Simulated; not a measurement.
```
CELL_PARAMETERS angstrom
3.96288 0.00000 0.00000
-1.98144 3.43196 0.00000
0.00000 0.00000 14.03852
ATOMIC_POSITIONS crystal
Ge 0.00000 0.00000 0.40396
Ge 0.00000 0.00000 0.59604
Ge 0.00000 0.00000 0.90396
Ge 0.00000 0.00000 0.09604
Ge 0.33333 0.66667 0.34420
Ge 0.66667 0.33333 0.65580
Ge 0.66667 0.33333 0.84420
Ge 0.33333 0.66667 0.15580
```

Space group P6₃/mmc; a structure from a database of computed crystals, not necessarily the ambient phase; changed on purpose from its base cell (shift of Ge1 along [0 0 1], its symmetry partners moved alike: -0.037 A in the relaxed cell; c/a of the conventional cell at fixed volume 3.5425); not relaxed (largest force 0.9 eV/Å).

Computed with an electronic-structure code, DFT PBE, scalar-relativistic, plane waves, PAW.

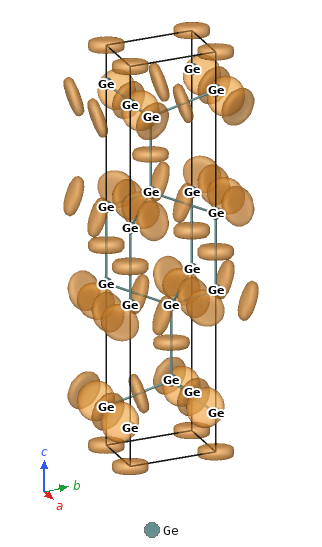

Ge. Isosurface of the ELF at 0.65 (orange), seen slightly off an axis. Core shells and regions of very low density are left out. Sticks mark near contacts.

Core electrons are frozen (PAW), and the valence fields are smoothed inside the atomic spheres.

### Identify the bonds, lone pairs and shells in this picture.

The ELF exceeds this value in 16 regions between bonded Ge–Ge atoms, counted in one cell of 8 atoms. Any copies at cell faces, edges or corners count once. Along the contacts the grid gives the following. Ge–Ge (2.44 Å): the ELF peaks at about 0.75 between the atoms. Ge–Ge (2.64 Å): the ELF peaks at about 0.80 between the atoms.

Time and hardware: the PBE single point behind this (8 atoms in its input) took 16 s of wall time on 4 threads of Arm Neoverse V2, with a peak memory of 1 GiB. The command was `dft run input.yaml --threads 4 --pin off --max-ram 8192MiB --backend cpu --events-out ev --progress --plain --runs-dir out`. The host was shared, so the time is rough. The program was a development build.
